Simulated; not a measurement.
# Charge state +1 of Li_i (8-fold void) in Li2O (Fm-3m), part 2 of 2

Aim: the structure, spin and electronic states of Li_i (8-fold void) in Li2O (Fm-3m) with charge +1. The model is a cell of 81 host atoms with 1 Li put in.

Plane-wave PAW DFT, PBEsol and r2SCAN; relaxation and single points of a defect supercell at fixed charge in a uniform background.

So far: Starting point; Geometry, PBEsol.

**3. Levels and charges at this geometry**

Level of this step: plane-wave PAW DFT, PBEsol; single point of a charged defect supercell on the structure relaxed with PBEsol; PAW set soft_1.

The relaxed structure is kept and the sampling changed to a 2×2×2 shifted mesh. This run also reports how far each state near the gap is spread.

The sampling is now a 2×2×2 shifted mesh.

The input, qp1.point/input.yaml:

```yaml
crystal:
  checkpoint: "../qp1.relax.run"
  host: checkpoint
total_charge: 1
basis:
  ecutwfc: 420
  xc_grid: 2
hamiltonian:
  xc: pbesol
  pseudopotentials: { kind: paw, paw: { folder: soft_1 }, xc_functional: pbe }
kpoints:
  mp_grid: { grid: [2, 2, 2], shift: [0.5, 0.5, 0.5] }
scf:
  occupations: { method: fermi_dirac, width: 0.01 }
  max_iter: 60
output:
  forces: true
  eigenvalues: true
  charged_corrections:
    epsilon: 2.94
    static_epsilon: 7.44
    defect_position: [0.166667, 0.833333, 0.833333]
  eigenstates: { localisation: true }
  populations: true
  band_densities: [{ bands: [v1, v1] }, { bands: [c1, c1] }]
  write_density: true
  write_potential: true
  volumetric_format: npy
  elf: true
checkpoint:
  read: "../qp1.relax.run"
  write: "../qp1.point.run"
  compress: false
  write_wavefunctions: false
  write_every: 100000
```

Launch:

```sh
$ dft run input.yaml --threads 4 --pin off --max-ram 7536MiB --backend cpu --events-out ev --progress --plain --runs-dir out
```

Numbers of over 12 decimals in the logs are rounded to 6 here.

Output:

```text
[...]
crystal.checkpoint: the structure is that of <dir>, a `relax` run, at its step 5: its result, under pbesol at a charge of 1 e; 82 atoms read, 0 with a starting moment; crystal.structure_sha256 for this input is
[...]
Crystal: 82 atoms, lattice volume = 647.690 Å³
Basis set: ecut = 420 eV, 12627 PW (Γ), exchange–correlation on 144×144×144 points (8 copies of the dense FFT grid, shifted against one another)
Bands: 245, of which v1, the nominal top of the filled ones, is band 163 counted from 1 (162 counted from 0)
Symmetry: 1 space group operations
[...]
k-points: 4 of 8 (time reversal used)
[...]
Stability of the state it starts from, as read at its close in the unpolarized treatment: not read negative (Ritz values of 1 − χ₀K, real part plus size of imaginary part, from 1.1 to 1.2, by its mixing steps under no symmetry)
[...]
iter 1 solved again at ethr=1.25e-6 eV; its pass at ethr=3.10e-3 eV (dr2=4.08e-3 eV) is discarded
[...]
SCF iter   6: F=-26394.653147 eV  HF=-26394.653147 eV  |F-HF|=7.75e-9  |Δ(HF+E_count)|=   1.76e-8  Δρ=1.28e-6  dr2=1.15e-8  ethr=3.07e-11  ⟨swp⟩=22.0  Hψ=7837  notcnv=0
SCF 1 converged in 6 iterations: F = -26394.653147 eV  dr2 = 1.15e-8
[...]
SCF converged after 6 iterations
Free energy (F): -26394.653147 eV
[...]
Internal energy: -26394.653147 eV  (E = F + TS)
E sigma→0 (E₀):  -26394.653147 eV
Fermi energy:    5.603880 eV
[...]
--- Forces (eV/Å), atoms counted from 1 ---
  atom   1  Li     0.01030833     0.00011366     0.02275265
  atom   2  Li    -0.00904930    -0.00026359    -0.02318238
  [... 5 atoms left out ...]
  atom   8  Li    -0.00414309    -0.00721217    -0.02085464
  atom   9  O     -0.00644863    -0.00814706    -0.00295664
  [... 6 atoms left out ...]
  atom  16  Li     0.00390697     0.00612159     0.02081581
  [... 3 atoms left out ...]
  atom  20  Li    -0.00711416     0.00032044    -0.02737971
  [... 1 atom left out ...]
  atom  22  Li     0.00702717     0.00269804     0.02685216
  [... 2 atoms left out ...]
  atom  25  Li     0.00850264     0.00146930     0.02436867
  atom  26  Li    -0.00759572    -0.00222635    -0.02303678
  [... 26 atoms left out ...]
  atom  53  Li    -0.01213469     0.00206551    -0.02144530
  [... 25 atoms left out ...]
  atom  79  Li     0.01368688    -0.00175644     0.02167722
  [... 2 atoms left out ...]
  atom  82  Li     0.00174338     0.00017379     0.00039126
  max |Σ_I F_I| component: 5.50e-7 eV/Å
--- Charged-cell corrections in eV (Makov–Payne, q = +1.000 e, ε = 2.940 of the electrons, 7.440 with the ions) ---
[...]
E_corr1          = +0.817507  (monopole, q²α_M/2εL)
  F Makov-Payne    = n/a  (the rows are of the electrons' constant alone; dft place-levels tells what screens the charge)
[...]
--- Band table (eV) ---
[...]
[... further k-points left out ...]
--- Löwdin populations: 82 sites ---
  site symbol       q [e]
     0     Li      2.2807
     1     Li      2.2805
  [... 5 atoms left out ...]
     7     Li      2.2820
     8      O      7.2570
  [... 6 atoms left out ...]
    15     Li      2.2820
  [... 3 atoms left out ...]
    19     Li      2.2821
  [... 1 atom left out ...]
    21     Li      2.2821
  [... 2 atoms left out ...]
    24     Li      2.2823
    25     Li      2.2823
  [... 26 atoms left out ...]
    52     Li      2.2820
  [... 25 atoms left out ...]
    78     Li      2.2820
  [... 2 atoms left out ...]
    81     Li      2.2978
  spilling = 0.013144 (of n_electrons = 326.000000)
--- Band densities, each state counted as filled ---
  window                                       electrons  max residual (eV)  cut levels
  bands: [v1, v1]                               2.000000             1.9e-9           0
  bands: [c1, c1]                               2.000000             7.4e-5           1
```

Run time: 56 s. Hardware: 4 threads of Arm Neoverse V2, shared host; peak memory 3.1 GiB; 3.6 min of CPU time.

The column dr2 measures how far the density is from self-consistency, as an energy; F and HF (Harris–Foulkes) agree once it is small.

Under PBEsol at a 2×2×2 shifted mesh the largest force component on this structure is 0.03 eV/Å.

States next to the filling edge at the first k-point, on the run's own zero (eigenstates.tsv). The participation number counts the atoms that a state is spread over, of 82; bands count from 0.

```
spin  band  energy (eV)  occupation  participation  largest share on  share
both   157        2.703        2.00           29.1               O30   0.06
both   158        2.776        2.00           35.6               O60   0.04
both   159        2.784        2.00           35.5               O72   0.04
both   160        2.791        2.00           29.4               O69   0.08
both   161        2.987        2.00           32.9               O69   0.05
both   162        2.994        2.00           32.8               O69   0.05
both   163        8.586        0.00           75.4              Li43   0.02
both   164        8.586        0.00           75.4              Li49   0.02
both   165        8.605        0.00           77.0              Li37   0.02
both   166        8.733        0.00           72.5              Li29   0.02
both   167        9.145        0.00           77.5              Li58   0.02
```

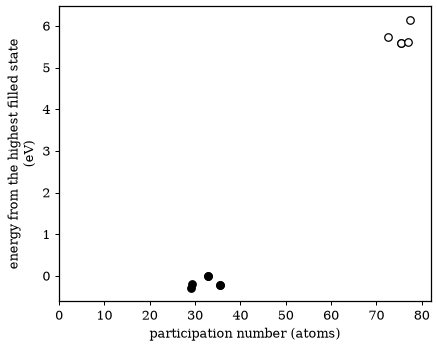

States next to the filling edge at the first k-point: energy against spread. Filled marks are occupied, open marks empty.

Under PBEsol at the first k-point of a 2×2×2 shifted mesh, the highest filled state is spread over 33 of 82 atoms, and the lowest empty one, 5.59 eV above it, is spread over 75 of 82 atoms.

Löwdin populations of the atoms near the centre, and their excess over far atoms of the same element, which can also hold differences between inequivalent host sites (the log counts sites from 0):

```
atom  distance from the centre (Å)  electrons  excess
Li82                          0.01      2.298   0.017
Li79                          2.11      2.282   0.001
 Li8                          2.11      2.282   0.001
Li26                          2.12      2.282   0.001
Li22                          2.12      2.282   0.001
Li20                          2.12      2.282   0.001
Li25                          2.12      2.282   0.001
Li16                          2.13      2.282   0.001
```

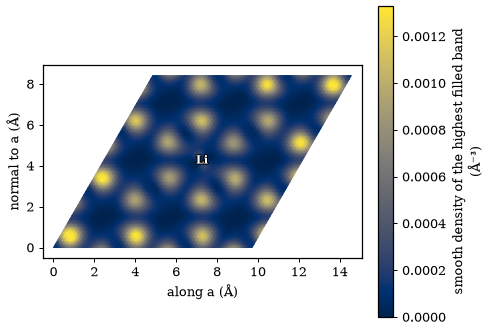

Smooth density of the highest filled band in the ac plane at fractional y = 0.833, through the centre, with atoms of Li within 0.45 Å of it.

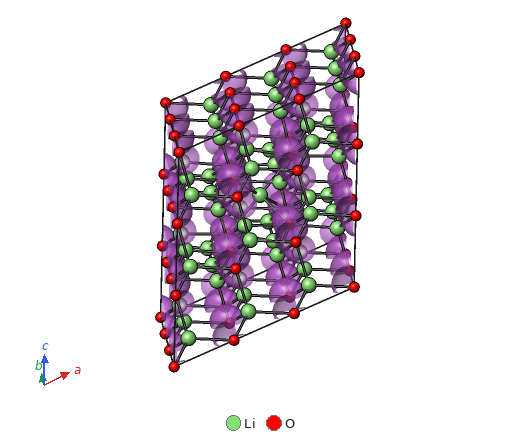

Surface of smooth density of the highest filled band = 0.0081 Å⁻³, which holds about 70 % of the integral of its size.

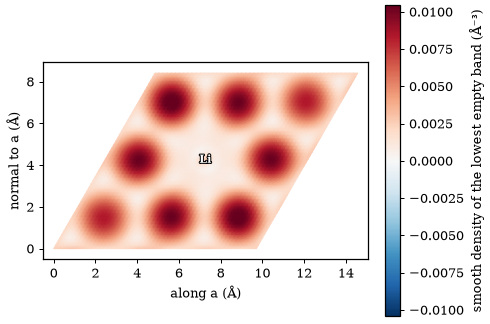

Smooth density of the lowest empty band in the ac plane at fractional y = 0.833, through the centre, with atoms of Li within 0.45 Å of it.

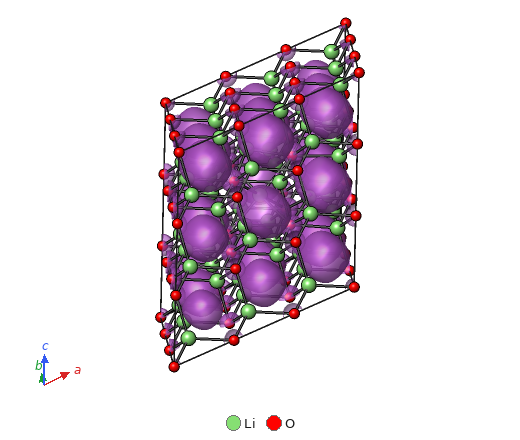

Surface of smooth density of the lowest empty band = 0.0044 Å⁻³, which holds about 50 % of the integral of its size.

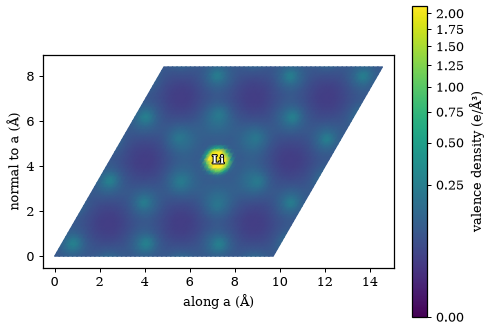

Valence density in the ac plane at fractional y = 0.833, through the centre, with atoms of Li within 0.45 Å of it. It is the smooth field of the valence electrons, not physical close to the nuclei. The colour scale is stretched toward low values.

**4. Single point on the relaxed structure, r2SCAN**

r2SCAN on the same structure is run to see how far the result rests on the functional, though not on the errors that semilocal functionals share; the sampling changes too, to one point at (¼, ¼, ¼), so differences hold both changes.

The sampling is now one point at (¼, ¼, ¼).

The input, qp1.r2scan/input.yaml:

```yaml
crystal:
  checkpoint: "../qp1.relax.run"
  host: checkpoint
total_charge: 1
basis:
  ecutwfc: 500
  xc_grid: 2
hamiltonian:
  xc: r2scan
  pseudopotentials: { kind: paw, paw: { folder: soft_1 } }
kpoints:
  mp_grid: { grid: [1, 1, 1], shift: [0.25, 0.25, 0.25] }
scf:
  occupations: { method: fermi_dirac, width: 0.01 }
  max_iter: 60
output:
  forces: true
  eigenvalues: true
  charged_corrections:
    epsilon: 2.94
    static_epsilon: 7.44
    defect_position: [0.166667, 0.833333, 0.833333]
checkpoint:
  write: "../qp1.r2scan.run"
  compress: false
  write_wavefunctions: false
  write_every: 100000
```

Output:

```text
[...]
Crystal: 82 atoms, lattice volume = 647.690 Å³
Basis set: ecut = 500 eV, 16457 PW (Γ), exchange–correlation on 144×144×144 points (8 copies of the dense FFT grid, shifted against one another)
Bands: 245, of which v1, the nominal top of the filled ones, is band 163 counted from 1 (162 counted from 0)
Symmetry: 1 space group operations
[...]
k-points: 1
[...]
SCF iter   1: F=—  HF=-26714.675931 eV  |F-HF|=—  |Δ(HF+E_count)|=         —  Δρ=5.68e-2  dr2=1.68e1  dr2_τ=2.14e0  ethr=3.10e-3  ⟨swp⟩=5.0  Hψ=959  notcnv=0  defer=47
[...]
SCF iter   3: F=—  HF=-26729.088324 eV  |F-HF|=—  |Δ(HF+E_count)|=    4.59e0  Δρ=1.48e-2  dr2=1.46e0  dr2_τ=1.39e-1  ethr=1.50e-3  ⟨swp⟩=2.0  Hψ=252  notcnv=0  defer=22
[...]
--- Forces (eV/Å), atoms counted from 1 ---
  atom   1  Li    -0.00111539    -0.00797011     0.01534589
  atom   2  Li    -0.00358968     0.00863844    -0.01520185
  [... 5 atoms left out ...]
  atom   8  Li    -0.00446316     0.01064263    -0.02180070
  atom   9  O     -0.00555625    -0.01423858    -0.00087766
  [... 6 atoms left out ...]
  atom  16  Li     0.00398264    -0.01142878     0.02174865
  [... 3 atoms left out ...]
  atom  20  Li    -0.00768839     0.00029134    -0.01048856
  [... 1 atom left out ...]
  atom  22  Li     0.00745621     0.00316037     0.00989268
  [... 2 atoms left out ...]
  atom  25  Li    -0.00619061    -0.01331110     0.01042823
  atom  26  Li     0.00703196     0.01285020    -0.00896522
  [... 26 atoms left out ...]
  atom  53  Li     0.00531874     0.00220373    -0.02248135
  [... 25 atoms left out ...]
  atom  79  Li    -0.00391658    -0.00154790     0.02282123
  [... 2 atoms left out ...]
  atom  82  Li     0.00121668     0.00077202     0.00051138
  max |Σ_I F_I| component: 1.24e-2 eV/Å
[...]
E_corr1          = +0.817507  (monopole, q²α_M/2εL)
[...]
--- Band table (eV) ---
[...]
[key lines of the parts left out:]
SCF converged after 10 iterations
Free energy (F): -26728.969232 eV
Fermi energy:    5.940000 eV
```

It took 19 s on 4 threads; peak memory 1.5 GiB; 72 s of CPU time.

Under r2SCAN at one point at (¼, ¼, ¼) the largest force component on this structure is 0.02 eV/Å. Filled and empty levels lie 6.44 eV apart, against 5.58 eV under PBEsol at the same k-points.

From the caveats of place-levels on the PBEsol run of this state at a 2×2×2 shifted mesh, each cut to its opening words:

- charge +1: how wide its charge is, is not read beside other atoms or cores, and a band state would take no correction
- charge +1: its displacements don't fall off away from the defect: farther atoms stand 0.011 Å off the host's places

**5. Outcome**

| Item | Value |
| --- | --- |
| charge | +1 |
| total moment | none, the run has no spin polarisation |
| energy gained in the first finished relaxation of this state as set up | 1.96 eV, from the start as set up |
| largest displacement from the places given at the start (PBEsol) | 0.14 Å |
| neighbours of Li82 (PBEsol) | Li 2.12, Li 2.12, Li 2.12, Li 2.12, Li 2.12, Li 2.12, Li 2.12, Li 2.12 Å |
| highest filled state at the first k-point | spread over 33 of 82 atoms |
| lowest empty state at the first k-point | 5.59 eV above it, spread over 75 of 82 atoms |

**Reading.** At charge +1 the cell relaxes by 1.96 eV from its start (a figure that depends in part on that start) in its first finished relaxation; after the last one (PBEsol) atoms stand up to 0.14 Å from the places given at the start; at the first k-point the highest filled state is spread over 33 of 82 atoms and the lowest empty one lies 5.59 eV above it. place-levels (PBEsol) holds charge +1 at 0 μB, and puts (+1/0) at 4.91 eV above the valence top, with a gap of 4.88 eV. The energy fell by 1.963 eV from the randomly displaced start; against the sites as typed, Li16 ends farthest off, by 0.14 Å, once the mean shift is taken out. Against a neutral run at the same places, place-levels reads the difference in charge as wide (3.83 Å where it is widest against the cell, wide from 1.37 Å); the carrier so read can be that of either run. Keep in mind: PBEsol makes the gap too small and tends to spread out bound carriers.

[Logs are printed without paths, hosts, clocks, repeated set-up lines and the standing remarks that a program may print on its own settings, such as how far it seeks lower states.]

[Hosts, paths, dates, database ids (printed as entryN), source tags and the programs' standing remarks are cut or masked in the printed files.]

[A defect's name tells the site on which it was built; relaxed atoms can leave that site.]

[For some hosts the program warned that the k-mesh of the response run may be too coarse for force constants and the static dielectric constant; such warnings are not shown here.]
